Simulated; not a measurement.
**Run report: YRh, elastic-constant calculation (part 1 of 2)**

The run: elastic-constant calculation of YRh (Pm-3m, 2 atoms in the cell). Method and program: DFT, r2SCAN, PAW with the program's default frozen-core files, scalar-relativistic; elastic constants from stresses of strained cells, no spin polarisation.

The structure derives from an entry of the Crystallography Open Database. It belongs to a series of runs on one base structure; here: PAW files in place of LAPW. Figures and captions count atoms from 1; the log counts them from 0 in places.

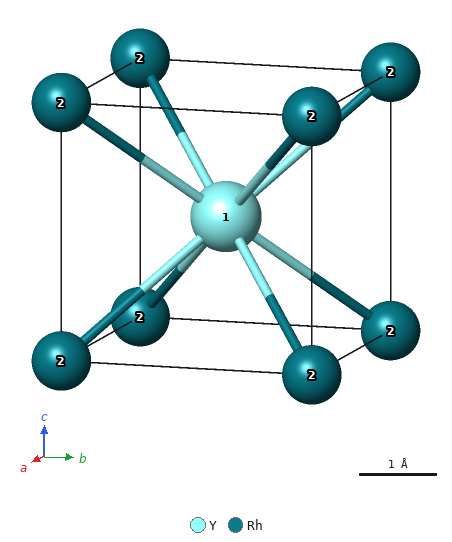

Fig. 1: The input geometry (ball-and-stick view of the cell of the calculation, seen slightly off an axis; atoms are numbered from 1 in the order of the input). An atom can appear more than once, as a periodic image. Near neighbours in the periodic cell (some may lie outside the picture): Y has 8 Rh at 2.96 Å; Rh has 8 Y at 2.96 Å.

Key numbers

```json
{"quantity": "outcome", "value": "converged"}
{"quantity": "space group (tolerance 0.01 Å)", "value": "Pm-3m (221)"}
{"quantity": "electrons treated", "value": "28"}
{"quantity": "free energy", "value": "−10276.7657 eV"}
{"quantity": "Fermi energy", "value": "15.511 eV"}
{"quantity": "pressure", "value": "−0.02 GPa"}
{"quantity": "largest force (length of the vector)", "value": "under 0.001 eV/Å"}
{"quantity": "hardware", "value": "1 thread of Arm Neoverse V1, 24 GiB of memory available, shared host"}
{"quantity": "wall time", "value": "4 min"}
{"quantity": "peak memory", "value": "0.6 GiB"}
```

The input
```yaml
crystal:
  lattice:
    - [3.41667500365, 0.0, 0.0]
    - [0.0, 3.41667500365, 0.0]
    - [0.0, 0.0, 3.41667500365]
  atoms:
    - { symbol: "Y", position: [0.5, 0.5, 0.5] }
    - { symbol: Rh, position: [0.0, 0.0, 0.0] }
kpoints:
  mp_grid: { grid: [12, 12, 12] }
scf:
  occupations: { method: fermi_dirac, width: 0.05 }
hamiltonian:
  xc: r2scan
  pseudopotentials: { kind: paw }
elastic:
  mode: relaxed_ion
  stencil: four_point
  amplitude: 0.003
```

Launched with:
```bash
dft run input.yaml --threads 1 --pin off --max-ram 2560MiB --backend cpu --events-out ev --progress --plain --runs-dir out
```

Log
```
Engine: dft, aarch64-unknown-linux-gnu
Pseudopotentials: kind: paw
Pseudopotential: Y, paw, valence charge 11, recommended cutoff 500 eV (meta_gga), Y.paw
Pseudopotential: Rh, paw, valence charge 17, recommended cutoff 500 eV (meta_gga), Rh.paw
Functional definition: r2SCAN
  parameter k0 = 0.174
  parameter k1 = 0.065
  parameter a1 = 4.9479
  exchange = r2scan_x(k0 = k0, k1 = k1, a1 = a1)
  correlation = r2scan_c
Crystal: 2 atoms, lattice volume = 39.885 Å³
Basis set: ecut = 500 eV, 1021 PW (Γ), exchange–correlation on 108×108×108 points (64 copies of the dense FFT grid, shifted against one another)
Bands: 18, of which v1, the nominal top of the filled ones, is band 14 counted from 1 (13 counted from 0)
Symmetry: 48 space group operations
Space group: Pm-3m (ITA 221), of the structure as read, at distance tolerance 3.4e-5 Å
k-points: 84 of 1728
Non-local potential: Y, projectors of the file, l = 0: 3, l = 1: 2, l = 2: 2, l = 3: 1
Non-local potential: Rh, projectors of the file, l = 0: 3, l = 1: 2, l = 2: 2, l = 3: 1
PAW form: soft (Blöchl's): semilocal exchange-correlation on the pseudo side does not see the compensation charge
PAW frozen core: Y, regenerated for the run's functional (the file was generated under x = pbe(κ = 0.804, μ = 0.2195149727645171), c = pbe(β = 0.06672455060314922))
PAW frozen core: Rh, regenerated for the run's functional (the file was generated under x = pbe(κ = 0.804, μ = 0.2195149727645171), c = pbe(β = 0.06672455060314922))
PAW one-centre angular grid: Y, 590 points (default); XC on 160 Gauss nodes
PAW one-centre angular grid: Rh, 590 points (default); XC on 160 Gauss nodes
Initial density: superposition of atomic densities (neutral atoms: chi_scale 0, normalization atom), corrected by the library's trained network
Initial wavefunctions: pseudopotential atomic-orbital guess
Functional: x = r2scan, c = r2scan; τ floored in thin density (d = 2e-4 eV/Å³)
SCF iter   1: F=—  HF=-10276.725309 eV  |F-HF|=—  |Δ(HF+E_count)|=         —  Δρ=1.07e-2  dr2=8.15e-2  dr2_τ=1.43e-2  ethr=1.77e-3  ⟨swp⟩=5.1  Hψ=6374  notcnv=0
preconditioner: auto → none  [metal: Δε(μ)=0.031 eV  Ē_g=12.080 eV  σ=0.050 eV  W_gap=0.15  n_scr=6 (ndim 8)  ℏωp=24.9 eV  f_vac=0.000  D(μ)=1.26/eV (n_scr^D=6)  sad-step TF]
SCF iter   2: F=—  HF=-10276.765986 eV  |F-HF|=—  |Δ(HF+E_count)|=   4.07e-2  Δρ=6.35e-3  dr2=1.02e-2  dr2_τ=2.66e-3  ethr=2.91e-4  ⟨swp⟩=2.1  Hψ=2552  notcnv=0
SCF iter   3: F=—  HF=-10276.765434 eV  |F-HF|=—  |Δ(HF+E_count)|=   5.51e-4  Δρ=2.03e-3  dr2=8.15e-4  dr2_τ=1.68e-4  ethr=3.65e-5  ⟨swp⟩=2.5  Hψ=2787  notcnv=0
SCF iter   4: F=—  HF=-10276.765729 eV  |F-HF|=—  |Δ(HF+E_count)|=   2.95e-4  Δρ=8.04e-4  dr2=1.89e-4  dr2_τ=1.61e-5  ethr=2.91e-6  ⟨swp⟩=2.9  Hψ=2644  notcnv=0
SCF iter   5: F=—  HF=-10276.765743 eV  |F-HF|=—  |Δ(HF+E_count)|=   1.45e-5  Δρ=1.73e-4  dr2=1.85e-5  dr2_τ=9.97e-7  ethr=6.74e-7  ⟨swp⟩=2.1  Hψ=2003  notcnv=0
SCF iter   6: F=—  HF=-10276.765748 eV  |F-HF|=—  |Δ(HF+E_count)|=   4.62e-6  Δρ=3.91e-5  dr2=1.03e-6  dr2_τ=8.47e-8  ethr=6.61e-8  ⟨swp⟩=2.0  Hψ=1936  notcnv=0
SCF iter   7: F=—  HF=-10276.765745 eV  |F-HF|=—  |Δ(HF+E_count)|=   3.08e-6  Δρ=9.24e-6  dr2=5.60e-8  dr2_τ=7.77e-10  ethr=3.67e-9  ⟨swp⟩=1.5  Hψ=1575  notcnv=0
SCF iter   8: F=—  HF=-10276.765745 eV  |F-HF|=—  |Δ(HF+E_count)|=   4.05e-9  Δρ=1.79e-6  dr2=2.35e-9  dr2_τ=2.74e-11  ethr=2.00e-10  ⟨swp⟩=1.9  Hψ=1666  notcnv=0
SCF iter   9: F=—  HF=-10276.765745 eV  |F-HF|=—  |Δ(HF+E_count)|=  1.36e-10  Δρ=8.88e-8  dr2=3.34e-12  dr2_τ=4.70e-13  ethr=8.41e-12  ⟨swp⟩=2.1  Hψ=1881  notcnv=0
SCF iter  10: F=—  HF=-10276.765745 eV  |F-HF|=—  |Δ(HF+E_count)|=  3.64e-12  Δρ=4.55e-8  dr2=1.29e-12  dr2_τ=8.19e-14  ethr=1.19e-14 (applied; sched 1.00e-12)  ⟨swp⟩=2.5  Hψ=2700  notcnv=0
SCF iter  11: F=-10276.765745 eV  HF=-10276.765745 eV  |F-HF|=1.82e-12  |Δ(HF+E_count)|=  3.64e-12  Δρ=2.83e-9  dr2=3.39e-15  dr2_τ=3.07e-16  ethr=1.00e-12  ⟨swp⟩=3.0  Hψ=5732  notcnv=0
the search or the solves at the SCF's close seem to have found levels that the self-consistency loop had missed (the run counts 2). By its estimate they hold under 1e-12 electrons; where the run keeps them, the occupations were computed again with them
SCF 1 converged in 11 iterations: F = -10276.765745 eV  dr2 = 3.39e-15
  greatest PAW one-centre occupation: 1.000 electrons in one spin orbital (limit 2), on the Rh atom at site 1 (counted from 0), in its partial waves of l = 1
Initial density: handed on by an earlier stage of this run
Initial wavefunctions: those handed on with the density
iter 1 solved again at ethr=1.00e-12 eV; its pass at ethr=3.10e-3 eV (dr2=1.56e-14 eV) is discarded
SCF iter   1: F=—  HF=-10276.765745 eV  |F-HF|=—  |Δ(HF+E_count)|=         —  Δρ=2.89e-9  dr2=3.51e-15  dr2_τ=3.28e-16  ethr=1.00e-12  ⟨swp⟩=1.2  Hψ=7148  notcnv=0
preconditioner: auto → none  [metal: Δε(μ)=0.010 eV  Ē_g=12.070 eV  σ=0.050 eV  W_gap=0.05  n_scr=6 (ndim 8)  ℏωp=24.9 eV  f_vac=0.000  D(μ)=1.24/eV (n_scr^D=6)]
SCF iter   2: F=-10276.765745 eV  HF=-10276.765745 eV  |F-HF|=0.00e0  |Δ(HF+E_count)|=    0.00e0  Δρ=4.92e-9  dr2=1.54e-14  dr2_τ=1.10e-15  ethr=1.00e-12  ⟨swp⟩=4.6  Hψ=5434  notcnv=0
SCF 2 converged in 2 iterations: F = -10276.765745 eV  dr2 = 1.54e-14
Crystal: 2 atoms, lattice volume = 39.646 Å³
Symmetry: 16 space group operations
k-points: 196 of 1728
iter 1 solved again at ethr=7.10e-6 eV; its pass at ethr=3.10e-3 eV (dr2=1.99e-3 eV) is discarded
SCF iter   1: F=—  HF=-10276.762488 eV  |F-HF|=—  |Δ(HF+E_count)|=         —  Δρ=1.78e-3  dr2=1.78e-3  dr2_τ=2.06e-3  ethr=7.10e-6  ⟨swp⟩=2.2  Hψ=19768  notcnv=0
preconditioner: auto → none  [metal: Δε(μ)=0.024 eV  Ē_g=12.085 eV  σ=0.050 eV  W_gap=0.12  n_scr=6 (ndim 8)  ℏωp=25.0 eV  f_vac=0.000  D(μ)=1.23/eV (n_scr^D=6)]
SCF iter   2: F=—  HF=-10276.766585 eV  |F-HF|=—  |Δ(HF+E_count)|=   4.10e-3  Δρ=4.16e-3  dr2=1.03e-2  dr2_τ=7.08e-4  ethr=6.37e-6  ⟨swp⟩=2.0  Hψ=6549  notcnv=0  recentre
SCF iter   3: F=—  HF=-10276.765213 eV  |F-HF|=—  |Δ(HF+E_count)|=   1.37e-3  Δρ=6.17e-4  dr2=5.83e-5  dr2_τ=4.17e-6  ethr=6.37e-6  ⟨swp⟩=2.0  Hψ=4718  notcnv=0
SCF iter   4: F=—  HF=-10276.765236 eV  |F-HF|=—  |Δ(HF+E_count)|=   2.33e-5  Δρ=2.40e-4  dr2=9.22e-6  dr2_τ=1.40e-6  ethr=2.08e-7  ⟨swp⟩=2.6  Hψ=5772  notcnv=0
SCF iter   5: F=—  HF=-10276.765244 eV  |F-HF|=—  |Δ(HF+E_count)|=   7.88e-6  Δρ=1.16e-4  dr2=3.73e-6  dr2_τ=2.62e-7  ethr=3.29e-8  ⟨swp⟩=2.4  Hψ=5454  notcnv=0
SCF iter   6: F=—  HF=-10276.765244 eV  |F-HF|=—  |Δ(HF+E_count)|=   2.33e-7  Δρ=4.39e-5  dr2=7.44e-7  dr2_τ=4.28e-8  ethr=1.33e-8  ⟨swp⟩=2.2  Hψ=4432  notcnv=0
SCF iter   7: F=—  HF=-10276.765242 eV  |F-HF|=—  |Δ(HF+E_count)|=   2.11e-6  Δρ=2.48e-5  dr2=2.21e-7  dr2_τ=1.34e-8  ethr=2.66e-9  ⟨swp⟩=1.0  Hψ=3528  notcnv=0
SCF iter   8: F=—  HF=-10276.765242 eV  |F-HF|=—  |Δ(HF+E_count)|=   2.33e-8  Δρ=1.40e-5  dr2=7.39e-8  dr2_τ=4.09e-9  ethr=7.89e-10  ⟨swp⟩=1.0  Hψ=3528  notcnv=0
SCF iter   9: F=—  HF=-10276.765242 eV  |F-HF|=—  |Δ(HF+E_count)|=   7.02e-9  Δρ=3.62e-7  dr2=2.49e-11  dr2_τ=1.27e-11  ethr=2.64e-10  ⟨swp⟩=2.3  Hψ=5000  notcnv=0
SCF iter  10: F=—  HF=-10276.765242 eV  |F-HF|=—  |Δ(HF+E_count)|=  6.18e-11  Δρ=1.09e-7  dr2=4.30e-12  dr2_τ=5.50e-13  ethr=8.90e-14 (applied; sched 1.00e-12)  ⟨swp⟩=2.4  Hψ=6454  notcnv=0
SCF iter  11: F=—  HF=-10276.765242 eV  |F-HF|=—  |Δ(HF+E_count)|=    0.00e0  Δρ=5.07e-8  dr2=1.32e-12  dr2_τ=9.82e-14  ethr=1.54e-14 (applied; sched 1.00e-12)  ⟨swp⟩=2.1  Hψ=4995  notcnv=0
SCF iter  12: F=-10276.765242 eV  HF=-10276.765242 eV  |F-HF|=3.64e-12  |Δ(HF+E_count)|=    0.00e0  Δρ=8.71e-9  dr2=1.49e-14  dr2_τ=4.90e-15  ethr=1.00e-12  ⟨swp⟩=3.0  Hψ=13119  notcnv=0
SCF 3 converged in 12 iterations: F = -10276.765242 eV  dr2 = 1.49e-14
Crystal: 2 atoms, lattice volume = 40.124 Å³
iter 1 solved again at ethr=9.52e-9 eV; its pass at ethr=3.10e-3 eV (dr2=2.66e-6 eV) is discarded
SCF iter   1: F=—  HF=-10276.764673 eV  |F-HF|=—  |Δ(HF+E_count)|=         —  Δρ=4.08e-4  dr2=2.64e-6  dr2_τ=5.93e-7  ethr=9.52e-9  ⟨swp⟩=2.0  Hψ=18743  notcnv=0
preconditioner: auto → none  [metal: Δε(μ)=0.015 eV  Ē_g=12.048 eV  σ=0.050 eV  W_gap=0.08  n_scr=6 (ndim 8)  ℏωp=24.9 eV  f_vac=0.000  D(μ)=1.22/eV (n_scr^D=6)]
SCF iter   2: F=—  HF=-10276.765076 eV  |F-HF|=—  |Δ(HF+E_count)|=   4.02e-4  Δρ=2.01e-4  dr2=4.92e-7  dr2_τ=5.48e-6  ethr=9.44e-9  ⟨swp⟩=2.0  Hψ=5302  notcnv=0
SCF iter   3: F=—  HF=-10276.765208 eV  |F-HF|=—  |Δ(HF+E_count)|=   1.32e-4  Δρ=8.21e-5  dr2=2.25e-6  dr2_τ=5.69e-7  ethr=1.76e-9  ⟨swp⟩=2.0  Hψ=6132  notcnv=0  recentre
SCF iter   4: F=—  HF=-10276.765209 eV  |F-HF|=—  |Δ(HF+E_count)|=   1.05e-6  Δρ=5.38e-5  dr2=8.65e-8  dr2_τ=3.81e-7  ethr=1.76e-9  ⟨swp⟩=2.0  Hψ=4718  notcnv=0
SCF iter   5: F=—  HF=-10276.765219 eV  |F-HF|=—  |Δ(HF+E_count)|=   9.88e-6  Δρ=4.74e-6  dr2=3.73e-9  dr2_τ=1.39e-9  ethr=3.09e-10  ⟨swp⟩=2.0  Hψ=5504  notcnv=0
SCF iter   6: F=—  HF=-10276.765219 eV  |F-HF|=—  |Δ(HF+E_count)|=   3.10e-8  Δρ=1.52e-6  dr2=9.75e-10  dr2_τ=1.28e-10  ethr=1.33e-11  ⟨swp⟩=2.0  Hψ=5293  notcnv=0
SCF iter   7: F=—  HF=-10276.765219 eV  |F-HF|=—  |Δ(HF+E_count)|=   1.94e-9  Δρ=4.46e-7  dr2=9.98e-11  dr2_τ=3.64e-12  ethr=3.48e-12  ⟨swp⟩=1.5  Hψ=3804  notcnv=0
SCF iter   8: F=—  HF=-10276.765219 eV  |F-HF|=—  |Δ(HF+E_count)|=  2.55e-11  Δρ=7.83e-8  dr2=2.34e-12  dr2_τ=1.89e-13  ethr=3.56e-13 (applied; sched 1.00e-12)  ⟨swp⟩=2.2  Hψ=4369  notcnv=0
SCF iter   9: F=—  HF=-10276.765219 eV  |F-HF|=—  |Δ(HF+E_count)|=  9.09e-12  Δρ=2.35e-8  dr2=2.89e-13  dr2_τ=1.19e-14  ethr=8.34e-15 (applied; sched 1.00e-12)  ⟨swp⟩=2.1  Hψ=5242  notcnv=0
SCF iter  10: F=-10276.765219 eV  HF=-10276.765219 eV  |F-HF|=0.00e0  |Δ(HF+E_count)|=  1.82e-12  Δρ=2.23e-9  dr2=1.46e-15  dr2_τ=1.48e-16  ethr=1.00e-12  ⟨swp⟩=4.0  Hψ=11031  notcnv=0
SCF 4 converged in 10 iterations: F = -10276.765219 eV  dr2 = 1.46e-15
Crystal: 2 atoms, lattice volume = 40.005 Å³
SCF iter   1: F=—  HF=-10276.765596 eV  |F-HF|=—  |Δ(HF+E_count)|=         —  Δρ=5.00e-5  dr2=2.78e-8  dr2_τ=4.74e-10  ethr=1.00e-12  ⟨swp⟩=9.6  Hψ=26529  notcnv=0
preconditioner: auto → none  [metal: Δε(μ)=0.023 eV  Ē_g=12.060 eV  σ=0.050 eV  W_gap=0.12  n_scr=6 (ndim 8)  ℏωp=24.9 eV  f_vac=0.000  D(μ)=1.24/eV (n_scr^D=6)]
SCF iter   2: F=—  HF=-10276.765602 eV  |F-HF|=—  |Δ(HF+E_count)|=   5.92e-6  Δρ=2.60e-5  dr2=3.77e-8  dr2_τ=8.78e-8  ethr=1.00e-12  ⟨swp⟩=3.1  Hψ=8992  notcnv=0
SCF iter   3: F=—  HF=-10276.765603 eV  |F-HF|=—  |Δ(HF+E_count)|=   1.23e-6  Δρ=1.88e-5  dr2=5.04e-8  dr2_τ=4.14e-8  ethr=1.00e-12  ⟨swp⟩=3.0  Hψ=7466  notcnv=0
SCF iter   4: F=—  HF=-10276.765604 eV  |F-HF|=—  |Δ(HF+E_count)|=   9.44e-7  Δρ=2.85e-6  dr2=3.23e-10  dr2_τ=9.85e-10  ethr=1.00e-12  ⟨swp⟩=3.0  Hψ=7153  notcnv=0
SCF iter   5: F=—  HF=-10276.765604 eV  |F-HF|=—  |Δ(HF+E_count)|=   2.62e-8  Δρ=4.14e-7  dr2=2.00e-11  dr2_τ=9.24e-12  ethr=1.00e-12  ⟨swp⟩=2.0  Hψ=5538  notcnv=0
SCF iter   6: F=—  HF=-10276.765604 eV  |F-HF|=—  |Δ(HF+E_count)|=  2.20e-10  Δρ=8.12e-8  dr2=5.36e-13  dr2_τ=7.76e-13  ethr=7.16e-14 (applied; sched 1.00e-12)  ⟨swp⟩=2.0  Hψ=5888  notcnv=0
SCF iter   7: F=-10276.765604 eV  HF=-10276.765604 eV  |F-HF|=1.82e-12  |Δ(HF+E_count)|=  1.46e-11  Δρ=1.24e-8  dr2=3.11e-14  dr2_τ=4.53e-15  ethr=1.00e-12  ⟨swp⟩=4.0  Hψ=12620  notcnv=0
SCF 5 converged in 7 iterations: F = -10276.765604 eV  dr2 = 3.11e-14
Crystal: 2 atoms, lattice volume = 39.765 Å³
```
